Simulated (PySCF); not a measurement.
**COS (SMILES O=C=S): r2SCAN/STO-6G**

What is the vertical singlet–triplet gap of COS at r2SCAN/STO-6G? The job is set up through a Python script.

The calculation is run with PySCF 2.14.0.

**What was measured.**

NIST CCCBDB quotes, for the gas: dipole moment 0.71 D.

How close the calculation comes is told at the end.

### 1 The system as given

The species is COS (3 atoms), typed as a singlet with charge 0. As SMILES, `O=C=S`. The shape is that of a PBE0-D4/def2-TZVP optimisation.

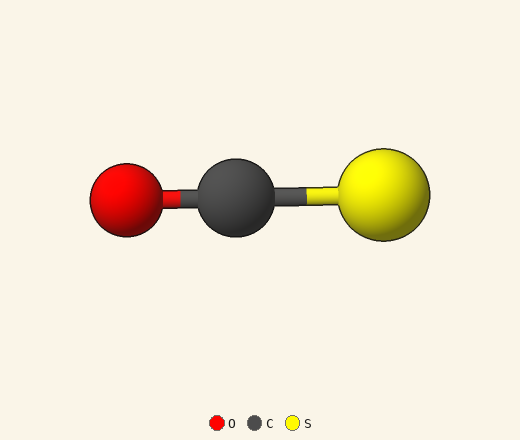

Viewed from a chosen angle; oxygen red, carbon dark grey, sulfur yellow.

### 2 A single-point energy at r2SCAN/STO-6G

calc.py

```python
from pyscf import gto, dft

mol = gto.M(
    atom='''
O      1.742309     1.293347     1.100104
C      0.182812     0.135682     0.115424
S     -1.925102    -1.429030    -1.215529
''',
    unit='bohr',
    max_memory=1860,
    verbose=3,
    spin=0,
    basis='sto-6g',
)

myscf = dft.RKS(mol, xc='r2scan')
myscf.grids.level = 5
myscf.conv_tol = 1e-10
myscf.kernel()
if not myscf.converged:
    myscf = myscf.newton().run(myscf.mo_coeff, myscf.mo_occ)

etot = myscf.e_tot
print('Final energy', etot)
```

Started as:

```bash
$ OMP_NUM_THREADS=1 python calc.py
```

The log of the run:

```text
converged SCF energy = -509.661299057279
Final energy -509.6612990572788
```

Run time: 3.3 s. Hardware: 1 thread of Arm Neoverse V2, shared host; peak memory 0.2 GiB.

### 3 The triplet

job.py

```python
from pyscf import gto, dft

mol = gto.M(
    atom='''
O      0.921990     0.684410     0.582150
C      0.096740     0.071800     0.061080
S     -1.018720    -0.756210    -0.643230
''',
    basis='sto-6g',
    spin=2,
    max_memory=1860,
    charge=0,
    verbose=4,
)

ks = dft.UKS(mol)
ks.xc = 'r2scan'
ks.grids.level = 5
ks.conv_tol = 1e-10
ks.kernel()
if not ks.converged:
    ks = ks.newton().run(ks.mo_coeff, ks.mo_occ)

energy = ks.e_tot
print('E(%s) = %.9f' % ('R2SCAN', energy))
```

Started as:

```bash
$ OMP_NUM_THREADS=1 python job.py
```

The log of the run:

```text
PySCF version 2.14.0

[INPUT] num. atoms = 3
[INPUT] num. electrons = 30
[INPUT] charge = 0
[INPUT] spin (= nelec alpha-beta = 2S) = 2
[INPUT] symmetry False subgroup None
[INPUT] Mole.unit = angstrom
[INPUT] Symbol           X                Y                Z      unit          X                Y                Z       unit  Magmom
[INPUT]  1 O      0.921990000000   0.684410000000   0.582150000000 AA    1.742308589588   1.293347456914   1.100104063416 Bohr   0.0
[INPUT]  2 C      0.096740000000   0.071800000000   0.061080000000 AA    0.182812105290   0.135682335744   0.115424471688 Bohr   0.0
[INPUT]  3 S     -1.018720000000  -0.756210000000  -0.643230000000 AA   -1.925101797617  -1.429029792657  -1.215528535104 Bohr   0.0

nuclear repulsion = 79.6549959314454
number of shells = 11
number of NR pGTOs = 114
number of NR cGTOs = 19
basis = sto-6g
ecp = {}

******** <class 'pyscf.dft.uks.UKS'> ********
method = UKS
initial guess = minao
damping factor = 0
level_shift factor = 0
DIIS = <class 'pyscf.scf.diis.CDIIS'>
diis_start_cycle = 1
diis_space = 8
diis_damp = 0
SCF conv_tol = 1e-10
SCF conv_tol_grad = None
SCF max_cycles = 50
direct_scf = True
direct_scf_tol = 1e-13
number electrons alpha = 16  beta = 14
XC library pyscf.dft.libxc version 7.0.0
    S. Lehtola, C. Steigemann, M. J.T. Oliveira, and M. A.L. Marques.,  SoftwareX 7, 1–5 (2018)
XC functionals = r2scan
    J. W. Furness, A. D. Kaplan, J. Ning, J. P. Perdew, and J. Sun.,  J. Phys. Chem. Lett. 11, 8208-8215 (2020)
    J. W. Furness, A. D. Kaplan, J. Ning, J. P. Perdew, and J. Sun.,  J. Phys. Chem. Lett. 11, 9248-9248 (2020)
    J. W. Furness, A. D. Kaplan, J. Ning, J. P. Perdew, and J. Sun.,  J. Phys. Chem. Lett. 11, 8208-8215 (2020)
    J. W. Furness, A. D. Kaplan, J. Ning, J. P. Perdew, and J. Sun.,  J. Phys. Chem. Lett. 11, 9248-9248 (2020)
radial grids:
    Treutler-Ahlrichs [JCP 102, 346 (1995); DOI:10.1063/1.469408] (M4) radial grids

becke partition: Becke, JCP 88, 2547 (1988); DOI:10.1063/1.454033
pruning grids: <function nwchem_prune>
grids dens level: 5
symmetrized grids: False
atomic radii adjust function: <function treutler_atomic_radii_adjust>
small_rho_cutoff = 0
Set gradient conv threshold to 1e-05
tot grids = 129008
init E= -510.080836759658

[... the frontier-level lines of each cycle are left out ...]



cycle= 1 E= -509.350955594964  delta_E= 0.73  |g|= 0.348  |ddm|= 2.34


cycle= 2 E= -508.680830700163  delta_E= 0.67  |g|= 1.01  |ddm|= 2.19


cycle= 3 E= -509.44939889056  delta_E= -0.769  |g|= 0.11  |ddm|= 1.45


cycle= 4 E= -509.453159468334  delta_E= -0.00376  |g|= 0.0745  |ddm|= 0.338


cycle= 5 E= -509.45810004601  delta_E= -0.00494  |g|= 0.022  |ddm|= 0.12


cycle= 6 E= -509.458614700481  delta_E= -0.000515  |g|= 0.00307  |ddm|= 0.0785


cycle= 7 E= -509.458639787961  delta_E= -2.51e-05  |g|= 0.000556  |ddm|= 0.0305


cycle= 8 E= -509.458641011397  delta_E= -1.22e-06  |g|= 0.00016  |ddm|= 0.00679


cycle= 9 E= -509.458641031414  delta_E= -2e-08  |g|= 2.19e-05  |ddm|= 0.000449


cycle= 10 E= -509.458641032507  delta_E= -1.09e-09  |g|= 4.49e-06  |ddm|= 0.000182


cycle= 11 E= -509.458641033192  delta_E= -6.85e-10  |g|= 3.49e-06  |ddm|= 0.000182


cycle= 12 E= -509.458641033847  delta_E= -6.55e-10  |g|= 3.47e-06  |ddm|= 0.000175


cycle= 13 E= -509.45864103416  delta_E= -3.13e-10  |g|= 3.47e-06  |ddm|= 8.4e-05


cycle= 14 E= -509.458641034247  delta_E= -8.69e-11  |g|= 3.47e-06  |ddm|= 2.31e-05


Extra cycle  E= -509.458641034786  delta_E= -5.39e-10  |g|= 3.47e-06  |ddm|= 0.000144
converged SCF energy = -509.458641034786  <S^2> = 2.0013251  2S+1 = 3.0008833
E(R2SCAN) = -509.458641035
```

Run time: 7.2 s. Hardware: 1 thread of Arm Neoverse V2, shared host; peak memory 0.21 GiB.

### 4 What came out

At r2SCAN/STO-6G:

| quantity | value |
| --- | --- |
| singlet: total energy | -509.66130 Eh |
| singlet: dipole moment | 0.57 D |
| singlet: HOMO energy | -4.13 eV |
| singlet: LUMO energy | 2.27 eV |
| singlet: HOMO–LUMO gap | 6.41 eV |
| triplet: total energy | -509.45864 Eh |
| triplet: dipole moment | 1.63 D |
| triplet: ⟨S²⟩ | 2.001 |
| vertical energy of the triplet above the singlet | 5.515 eV |

**Reading.** At this shape the triplet lies 5.51 eV (532 kJ/mol) above the singlet. Mulliken charges (singlet) run from -0.16 on O1 to +0.15 on S3. At r2SCAN/STO-6G: The measured dipole moment is 0.71 D (NIST CCCBDB); the computed value is 0.14 D (20 %) too low.
